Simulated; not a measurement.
**ZnSe (Stilleite, F-43m): modes against uniaxial strain along [110]**

Aim: how do the optical modes of ZnSe (Stilleite, F-43m) shift and split under this strain?

Program: an electronic-structure code. Level of theory: DFT LDA, scalar-relativistic, plane waves, PAW; PAW set soft_1. Results are calculated unless marked as measured.

### 1. The structure

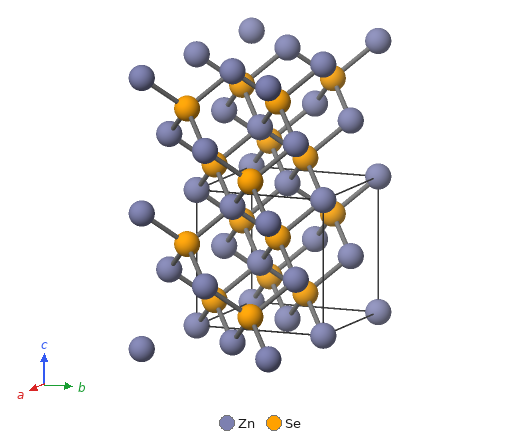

The starting structure, seen slightly off an axis (zinc blue, selenium orange). 2×1×2 cells are drawn. This picture shows the conventional cell, with its axes. Bonds to atoms that aren't drawn are left out. Some periodic images of atoms are drawn too.

### 2. Bringing the structure to rest

The cell and atoms are relaxed, since residual forces and stress would shift the frequencies.

The input, input.yaml:

```yaml
crystal:
  lattice:
    - [0.0, 2.8338, 2.8338]
    - [2.8338, 0.0, 2.8338]
    - [2.8338, 2.8338, 0.0]
  atoms:
    - { symbol: Zn, position: [0.0, 0.0, 0.0] }
    - { symbol: Se, position: [0.75, 0.75, 0.75] }
kpoints:
  mp_grid: { grid: [8, 8, 8] }
hamiltonian:
  xc: lda
  pseudopotentials: { kind: paw, paw: { folder: soft_1 }, xc_functional: pbe }
scf:
  occupations: { method: gaussian, width: 0.02 }
output:
  forces: true
  stress: true
  eigenvalues: true
relax:
  adjacent_minimum: "off"
  f_tol: 0.005
  max_steps: 80
  cell: { stress_tol: 0.05 }
```

Command:

```console
dft run input.yaml --threads 4 --pin off --max-ram 10240MiB --backend cpu --events-out ev --progress --plain --runs-dir out
```

Numbers of over 12 decimals in the logs are rounded to 6 here.

The program printed:

```text
Engine: dft, aarch64-unknown-linux-gnu
Pseudopotentials: kind: paw
Pseudopotential: Zn, paw, valence charge 12, recommended cutoff 420 eV (normal), soft_1/Zn.paw
Pseudopotential: Se, paw, valence charge 16, recommended cutoff 420 eV (normal), soft_1/Se.paw
Functional definition: SPW92
  exchange = slater_x
  correlation = pw_c
Crystal: 2 atoms, lattice volume = 45.513 Å³
Basis set: ecut = 420 eV, 893 PW (Γ)
Bands: 18, of which v1, the nominal top of the filled ones, is band 14 counted from 1 (13 counted from 0)
Symmetry: 24 space group operations
Space group: F-43m (ITA 216), of the structure as read, at distance tolerance 3.6e-5 Å
k-points: 29 of 512 (time reversal used)
Non-local potential: Zn, projectors of the file, l = 0: 2, l = 1: 2, l = 2: 3, l = 3: 1
Non-local potential: Se, projectors of the file, l = 0: 2, l = 1: 2, l = 2: 3, l = 3: 1
PAW form: soft (Blöchl's): semilocal exchange-correlation on the pseudo side does not see the compensation charge
PAW frozen core: Zn, regenerated for the run's functional, and the local potential with it (the file was generated under x = pbe(κ = 0.804, μ = 0.219515), c = pbe(β = 0.066725))
PAW frozen core: Se, regenerated for the run's functional, and the local potential with it (the file was generated under x = pbe(κ = 0.804, μ = 0.219515), c = pbe(β = 0.066725))
PAW one-centre angular grid: Zn, 590 points (default); XC on 64 Gauss nodes
PAW one-centre angular grid: Se, 590 points (default); XC on 64 Gauss nodes
Initial density: superposition of atomic densities (chi_scale 0.1, normalization cell, long waves kept (reshape's long-wave potential 0.00 eV rms))
Initial wavefunctions: pseudopotential atomic-orbital guess
Functional: x = slater, c = lda
SCF iter   1: F=—  HF=-8631.193117 eV  |F-HF|=—  |Δ(HF+E_count)|=         —  Δρ=5.91e-2  dr2=1.02e0  ethr=3.10e-3  ⟨swp⟩=6.0  Hψ=2823  notcnv=0
preconditioner: auto → none  [insulator: Δε(μ)=0.970 eV  Ē_g=12.766 eV  σ=0.020 eV  W_gap=1.00  n_scr=14 (ndim 8)  ℏωp=23.4 eV  f_vac=0.060  D(μ)=0.00/eV (n_scr^D=0)  ε∞_Penn≈4.3]
SCF iter   2: F=—  HF=-8630.931880 eV  |F-HF|=—  |Δ(HF+E_count)|=   2.61e-1  Δρ=2.61e-2  dr2=1.99e-1  ethr=3.10e-3  ⟨swp⟩=3.0  Hψ=1208  notcnv=0
SCF iter   3: F=—  HF=-8630.841630 eV  |F-HF|=—  |Δ(HF+E_count)|=   9.03e-2  Δρ=1.14e-2  dr2=3.08e-2  ethr=7.10e-4  ⟨swp⟩=2.1  Hψ=1096  notcnv=0
SCF iter   4: F=—  HF=-8630.833768 eV  |F-HF|=—  |Δ(HF+E_count)|=   7.86e-3  Δρ=2.82e-3  dr2=2.01e-3  ethr=1.10e-4  ⟨swp⟩=2.1  Hψ=1107  notcnv=0
SCF iter   5: F=—  HF=-8630.833979 eV  |F-HF|=—  |Δ(HF+E_count)|=   2.11e-4  Δρ=1.07e-3  dr2=3.38e-4  ethr=7.16e-6  ⟨swp⟩=2.0  Hψ=899  notcnv=0
SCF iter   6: F=—  HF=-8630.834059 eV  |F-HF|=—  |Δ(HF+E_count)|=   7.99e-5  Δρ=5.72e-5  dr2=1.14e-6  ethr=1.21e-6  ⟨swp⟩=2.4  Hψ=928  notcnv=0
SCF iter   7: F=—  HF=-8630.834059 eV  |F-HF|=—  |Δ(HF+E_count)|=   2.06e-7  Δρ=1.94e-5  dr2=1.51e-7  ethr=3.57e-10  ⟨swp⟩=6.7  Hψ=2964  notcnv=0
SCF iter   8: F=-8630.834059 eV  HF=-8630.834059 eV  |F-HF|=6.50e-9  |Δ(HF+E_count)|=   5.63e-8  Δρ=6.50e-6  dr2=9.93e-9  ethr=3.57e-10  ⟨swp⟩=4.5  Hψ=1749  notcnv=0
SCF 1 converged in 8 iterations: F = -8630.834059 eV  dr2 = 9.93e-9
  greatest PAW one-centre occupation: 1.000 electrons in one spin orbital (limit 2), on the Se atom at site 1 (counted from 0), in its partial waves of l = 2
relax step   1: F+E_penalty+E_count = -8630.83405861 eV  Δ(F+E_penalty+E_count) = +0.000e0 eV  max|allowed force component| = 1.272e-16 eV/Å  Δτ_max = 0.0000 Å  P = -3.400 GPa  Ω = 45.513 Å³  (8 SCF iters, dr2 threshold 1.00e-7 eV, accepted)
Crystal: 2 atoms, lattice volume = 43.679 Å³
Basis set: ecut = 420 eV, 869 PW (Γ)
Initial density: handed on by an earlier stage of this run
Initial wavefunctions: those handed on with the density
iter 1 solved again at ethr=3.73e-6 eV; its pass at ethr=3.10e-3 eV (dr2=1.04e-3 eV) is discarded
SCF iter   1: F=—  HF=-8630.859866 eV  |F-HF|=—  |Δ(HF+E_count)|=         —  Δρ=1.41e-3  dr2=1.03e-3  ethr=3.73e-6  ⟨swp⟩=2.7  Hψ=3471  notcnv=0
preconditioner: auto → none  [insulator: Δε(μ)=1.195 eV  Ē_g=12.093 eV  σ=0.020 eV  W_gap=1.00  n_scr=14 (ndim 8)  ℏωp=23.8 eV  f_vac=0.088  D(μ)=0.00/eV (n_scr^D=0)  ε∞_Penn≈4.9]
SCF iter   2: F=—  HF=-8630.859547 eV  |F-HF|=—  |Δ(HF+E_count)|=   3.19e-4  Δρ=7.16e-4  dr2=1.56e-4  ethr=3.67e-6  ⟨swp⟩=2.9  Hψ=862  notcnv=0
SCF iter   3: F=—  HF=-8630.859529 eV  |F-HF|=—  |Δ(HF+E_count)|=   1.81e-5  Δρ=5.16e-4  dr2=7.28e-5  ethr=5.59e-7  ⟨swp⟩=2.0  Hψ=756  notcnv=0
SCF iter   4: F=—  HF=-8630.859497 eV  |F-HF|=—  |Δ(HF+E_count)|=   3.15e-5  Δρ=8.28e-5  dr2=1.45e-6  ethr=2.60e-7  ⟨swp⟩=2.0  Hψ=754  notcnv=0
SCF iter   5: F=-8630.859497 eV  HF=-8630.859497 eV  |F-HF|=8.75e-9  |Δ(HF+E_count)|=   4.70e-8  Δρ=1.05e-5  dr2=3.86e-8  ethr=7.14e-10  ⟨swp⟩=6.1  Hψ=2492  notcnv=0
SCF 2 converged in 5 iterations: F = -8630.859497 eV  dr2 = 3.86e-8
relax step   2: F+E_penalty+E_count = -8630.85949722 eV  Δ(F+E_penalty+E_count) = -2.544e-2 eV  max|allowed force component| = 4.452e-17 eV/Å  Δτ_max = 0.0000 Å  P = -0.866 GPa  Ω = 43.679 Å³  energy of the carried Pulay correction = +4.408e-4 eV  (5 SCF iters, dr2 threshold 2.00e-7 eV, accepted)
Crystal: 2 atoms, lattice volume = 43.085 Å³
iter 1 solved again at ethr=5.19e-7 eV; its pass at ethr=3.10e-3 eV (dr2=1.45e-4 eV) is discarded
SCF iter   1: F=—  HF=-8630.861142 eV  |F-HF|=—  |Δ(HF+E_count)|=         —  Δρ=4.84e-4  dr2=1.14e-4  ethr=5.19e-7  ⟨swp⟩=3.4  Hψ=3406  notcnv=0
preconditioner: auto → none  [insulator: Δε(μ)=1.252 eV  Ē_g=12.155 eV  σ=0.020 eV  W_gap=1.00  n_scr=14 (ndim 8)  ℏωp=24.0 eV  f_vac=0.088  D(μ)=0.00/eV (n_scr^D=0)  ε∞_Penn≈4.9]
SCF iter   2: F=—  HF=-8630.861107 eV  |F-HF|=—  |Δ(HF+E_count)|=   3.46e-5  Δρ=2.38e-4  dr2=1.81e-5  ethr=4.09e-7  ⟨swp⟩=1.5  Hψ=649  notcnv=0
SCF iter   3: F=—  HF=-8630.861105 eV  |F-HF|=—  |Δ(HF+E_count)|=   2.39e-6  Δρ=1.59e-4  dr2=6.42e-6  ethr=6.46e-8  ⟨swp⟩=2.0  Hψ=769  notcnv=0
SCF iter   4: F=-8630.861102 eV  HF=-8630.861102 eV  |F-HF|=4.75e-8  |Δ(HF+E_count)|=   2.82e-6  Δρ=2.65e-5  dr2=1.59e-7  ethr=7.14e-10  ⟨swp⟩=4.3  Hψ=2694  notcnv=0
SCF 3 converged in 4 iterations: F = -8630.861102 eV  dr2 = 1.59e-7
relax step   3: F+E_penalty+E_count = -8630.86110187 eV  Δ(F+E_penalty+E_count) = -1.605e-3 eV  max|allowed force component| = 2.978e-17 eV/Å  Δτ_max = 0.0000 Å  P = +0.091 GPa  Ω = 43.085 Å³  energy of the carried Pulay correction = +5.874e-4 eV  (4 SCF iters, dr2 threshold 2.00e-7 eV, accepted)
[...]
relax step   4: F+E_penalty+E_count = -8630.86110361 eV  Δ(F+E_penalty+E_count) = -1.738e-6 eV  max|allowed force component| = 3.730e-17 eV/Å  Δτ_max = 0.0000 Å  P = -0.002 GPa  Ω = 43.141 Å³  energy of the carried Pulay correction = +5.735e-4 eV  (4 SCF iters, dr2 threshold 2.07e-8 eV, accepted)
Initial wavefunctions: pseudopotential atomic-orbital guess (no wavefunctions were taken with the density)
iter 1 solved again at ethr=1.11e-7 eV; its pass at ethr=3.10e-3 eV (dr2=3.11e-5 eV) is discarded
SCF iter   1: F=—  HF=-8630.860506 eV  |F-HF|=—  |Δ(HF+E_count)|=         —  Δρ=9.13e-5  dr2=1.14e-6  ethr=1.11e-7  ⟨swp⟩=3.4  Hψ=4457  notcnv=0
preconditioner: auto → none  [insulator: Δε(μ)=1.247 eV  Ē_g=12.143 eV  σ=0.020 eV  W_gap=1.00  n_scr=14 (ndim 8)  ℏωp=24.0 eV  f_vac=0.093  D(μ)=0.00/eV (n_scr^D=0)  ε∞_Penn≈4.9]
SCF iter   2: F=—  HF=-8630.860506 eV  |F-HF|=—  |Δ(HF+E_count)|=   5.16e-7  Δρ=1.08e-4  dr2=2.16e-6  ethr=4.08e-9  ⟨swp⟩=2.0  Hψ=913  notcnv=0
SCF iter   3: F=—  HF=-8630.860506 eV  |F-HF|=—  |Δ(HF+E_count)|=   7.07e-7  Δρ=8.26e-5  dr2=1.73e-6  ethr=4.08e-9  ⟨swp⟩=2.0  Hψ=756  notcnv=0
SCF iter   4: F=—  HF=-8630.860505 eV  |F-HF|=—  |Δ(HF+E_count)|=   8.98e-7  Δρ=5.17e-6  dr2=5.97e-9  ethr=4.08e-9  ⟨swp⟩=2.0  Hψ=754  notcnv=0
SCF iter   5: F=—  HF=-8630.860505 eV  |F-HF|=—  |Δ(HF+E_count)|=  9.48e-10  Δρ=1.27e-6  dr2=3.00e-10  ethr=2.13e-11  ⟨swp⟩=2.1  Hψ=777  notcnv=0
SCF iter   6: F=-8630.860505 eV  HF=-8630.860505 eV  |F-HF|=1.82e-12  |Δ(HF+E_count)|=  4.00e-11  Δρ=1.35e-7  dr2=3.17e-12  ethr=1.00e-12  ⟨swp⟩=4.7  Hψ=2725  notcnv=0
SCF 5 converged in 6 iterations: F = -8630.860505 eV  dr2 = 3.17e-12
relax step   5: F+E_penalty+E_count = -8630.86050545 eV  Δ(F+E_penalty+E_count) = +5.982e-4 eV  max|allowed force component| = 4.799e-17 eV/Å  Δτ_max = 0.0000 Å  P = -0.001 GPa  Ω = 43.141 Å³  stress off target by 1.32e-3 GPa  SCF on the basis re-selected at this cell (its energy is not comparable with the rows above)  (6 SCF iters)
basis re-selected at this cell: Δ(F+E_penalty+E_count) = +5.982e-4 eV, ΔP = +0.000 GPa vs the last step (what re-selecting the basis moved, of the pressure what is left beyond the Pulay correction that the steps carried, after the strain that the cell walked since its last selection, with what the two solves' SCF thresholds leave and, on support functions, any second-order correction that the steps lacked; it is no m [...]
SCF converged after 6 iterations
Free energy (F): -8630.860505 eV
Harris-Foulkes:  -8630.860505 eV  (|F-HF|=1.82e-12)
Internal energy: -8630.860505 eV  (E = F + TS)
E sigma→0 (E₀):  -8630.860505 eV
Fermi energy:    7.581289 eV
--- Per-component energies (eV) ---
  E_band       = -384.550066
  E_kinetic    = 260.690699
  E_local      = -4768.654483  (includes V_loc(G=0)·N_el)
  E_nonlocal   = 471.746360
  E_hartree    = 2205.772135
  E_xc         = -163.143351
  E_vxc        = -143.022940  (∫ρ·V_xc dr)
  E_paw        = -3871.107932  (= ΣΔE_a)
  E_vpaw       = -616.853433  (= ΣTr[D̂ρ^β])
  E_aug_tail   = -0.000619  (compensation charges beyond the density's cutoff)
  E_ewald      = -2769.937818
  E_core_change = 3.774503  (= ΣΔE_core)
  E_smearing   = -0.000000  (= −TS)
  E_closure    = -0.000000  (closes the sum)
  Σ components = -8630.860505   (vs F -8630.860505, Δ=0.00e0)
--- Forces (eV/Å), atoms counted from 1 ---
  atom   1  Zn    -0.00000000     0.00000000     0.00000000
  atom   2  Se     0.00000000     0.00000000    -0.00000000
  max |Σ_I F_I| component: 8.90e-17 eV/Å
--- Stress (GPa, compression-positive) ---
       -0.001325       0.000000       0.000000
        0.000000      -0.001325       0.000000
        0.000000       0.000000      -0.001325
  P = ⅓ Tr σ = -0.0013 GPa (-0.013 kbar)
--- Band table (eV; the first three rows and the last of 29) ---
  k-point 0: bands = [... 10 lower, 0.5018, 6.9580, 6.9580, 6.9580, 8.2043, 12.6540, 12.6540, 12.6540]
  k-point 1: bands = [... 10 lower, 0.5000, 5.5432, 6.7882, 6.7882, 9.2300, 12.6069, 12.9272, 12.9272]
  k-point 2: bands = [... 10 lower, 0.5015, 3.7030, 6.4295, 6.4295, 9.6493, 13.3241, 13.3241, 13.5120]
  k-point 28: bands = [... 10 lower, 0.8476, 1.9407, 3.9332, 4.0000, 12.3062, 12.6439, 13.8860, 14.5191]
--- Relaxed structure (4 steps of the walk, 4 accepted, 1 SCFs on fresh bases) ---
  F+E_penalty+E_count = -8630.86050545 eV   max|allowed force component| = 4.799e-17 eV/Å   (the final SCF, on the basis selected at the relaxed cell)
  cell:  # Å, volume = 43.1406 Å³
    - [0, 2.783675, 2.783675]
    - [2.783675, 0, 2.783675]
    - [2.783675, 2.783675, 0]
  atoms:
    - { symbol: Zn, position: [0, 0, 0] }
    - { symbol: Se, position: [0.75, 0.75, 0.75] }
```

Wall time 4.5 s (4 threads of Arm Neoverse V1, shared host); peak memory 0.35 GiB; 16 s of CPU time.

Relaxation path:

```tsv
step	energy less that of the first step (eV)	largest force component (eV/Å)	pressure (GPa)	volume (Å³)
1	0.0000	0.0000	-3.40	45.51
2	-0.0254	0.0000	-0.87	43.68
3	-0.0270	0.0000	0.09	43.08
4	-0.0270	0.0000	0.00	43.14
5*	-0.0264	0.0000	0.00	43.14
```

Relaxation steps marked * repeat the geometry before them on a plane-wave basis chosen anew for their cell, so energy and pressure can jump there.

The run keeps the 24 symmetry operations that it works with, so distortions that break them were not tested.

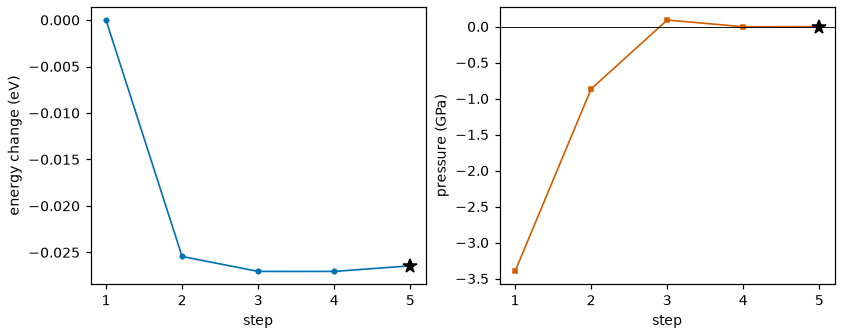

Energy and pressure along the relaxation. Stars mark steps on a basis chosen anew.

```tsv
conventional cell, symmetrised	before	after	change
a (Å)	5.668	5.567	-1.8 %
b (Å)	5.668	5.567	-1.8 %
c (Å)	5.668	5.567	-1.8 %
volume (Å³/atom)	22.76	21.57	-5.2 %
```

The relaxed structure:

```xyz
2
Lattice="0.0000 2.7837 2.7837 2.7837 0.0000 2.7837 2.7837 2.7837 0.0000" Properties=species:S:1:pos:R:3 pbc="T T T"
Zn    0.0000    0.0000    0.0000
Se    4.1755    4.1755    4.1755
```

Numbers from this step:

* pressure: -0.001325 GPa
* gap on the k-mesh: 1.246 eV
* volume per atom: 21.57 Å³

In this step the volume went from 22.76 to 21.57 Å³/atom.

### 3. Tight relaxation

A first tight relaxation and response on 8×8×8 k points, not shown, drew a warning on the mesh, so the tight relaxation is repeated on 12×12×12 points.

input.yaml, the sections that differ from step 2:

```yaml
crystal:
  lattice:
    - [0.0, 2.7836754256, 2.7836754256]
    - [2.7836754256, 0.0, 2.7836754256]
    - [2.7836754256, 2.7836754256, 0.0]
  atoms:
    - { symbol: Zn, position: [0.0, 0.0, 0.0] }
    - { symbol: Se, position: [0.75, 0.75, 0.75] }
kpoints:
  mp_grid: { grid: [12, 12, 12] }
scf:
  occupations: { method: fixed }
relax:
  adjacent_minimum: "off"
  f_tol: 0.001
  max_steps: 60
  cell: { stress_tol: 0.01 }
# hamiltonian, output: as in step 2
```

The program printed:

```text
[...]
Crystal: 2 atoms, lattice volume = 43.141 Å³
Basis set: ecut = 420 eV, 869 PW (Γ)
Bands: 18, of which v1, the nominal top of the filled ones, is band 14 counted from 1 (13 counted from 0)
Symmetry: 24 space group operations
[...]
k-points: 72 of 1728 (time reversal used)
[...]
k-point 71: bands = [... 10 lower, 0.8476, 1.9404, 3.9327, 3.9994, 12.3058, 12.6434, 13.8858, 14.5188]
--- Relaxed structure (1 steps of the walk, 1 accepted, 1 SCFs on fresh bases) ---
[...]
cell:  # Å, volume = 43.1406 Å³
    - [0.0, 2.7836754256, 2.7836754256]
    - [2.7836754256, 0.0, 2.7836754256]
    - [2.7836754256, 2.7836754256, 0.0]
  atoms:
    - { symbol: Zn, position: [0.0, 0.0, 0.0] }
    - { symbol: Se, position: [0.750000, 0.750000, 0.750000] }
[key lines of the parts left out:]
SCF converged after 6 iterations
Free energy (F): -8630.861497 eV
Fermi energy:    6.957139 eV
P = ⅓ Tr σ = -0.0024 GPa (-0.024 kbar)
```

Wall time 4.5 s (4 threads); peak memory 0.39 GiB.

Little changed from the start: no atom moved by 0.005 Å and no cell edge by 0.1 %.

This step gave:

```
pressure          : -0.002380 GPa
gap on the k-mesh : 1.247 eV
```

The forces vanish by symmetry and the pressure is -0.002 GPa, within the tolerances set. The cell now holds 21.57 Å³/atom.

(Continued in part 2 of 3.)

[Logs are printed without paths, hosts, clocks, repeated set-up lines and the standing remarks that a program may print on its own settings, such as how far it seeks lower states.]

[Hosts, paths, dates, database ids (printed as entryN), source tags and the programs' standing remarks are cut or masked in the printed files.]
